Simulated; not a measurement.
# CaMoO₄ splits light in two

Powellite (CaMoO₄), tetragonal, space group I4₁/a (No. 88), a = 5.224 Å and c = 11.428 Å. The run used PBEsol and spin–orbit coupling, from independent transitions between the bands, on a mesh of 6 × 6 × 6 k-points with the bands interpolated in between.

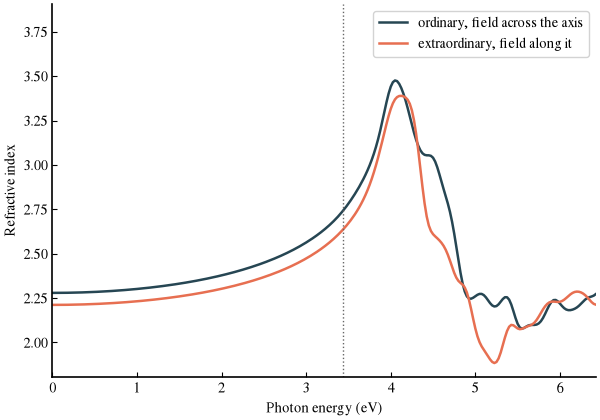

| photon energy (eV) | ordinary | extraordinary | difference |
| --- | --- | --- | --- |
| 0 | 2.279 | 2.212 | −0.067 |
| 1 | 2.301 | 2.232 | −0.069 |
| 2 | 2.378 | 2.302 | −0.076 |
| 3 | 2.563 | 2.473 | −0.090 |

In this calculation the crystal is optically negative below the gap: light polarised along the optic axis sees the lower index, and the difference far below the gap is −0.067. At 3.3 eV, just below the smallest vertical gap of 3.44 eV, it is −0.099. The dotted line marks that gap. The run leaves out local fields, which act differently on the two directions, so the difference may come out otherwise with them.

Excitons, which would raise the index near the gap, are left out. PBEsol as a rule gives too small a gap, and with it too large a refractive index.

Measured cost: 7.8 min on 8 threads of Arm Neoverse V2, shared host (SCF, optical response and bands, PBEsol, spin-orbit, CaMoO4, 12 atoms, k-mesh 5×5×5, cutoff 420 eV, dense mesh 6×6×6).
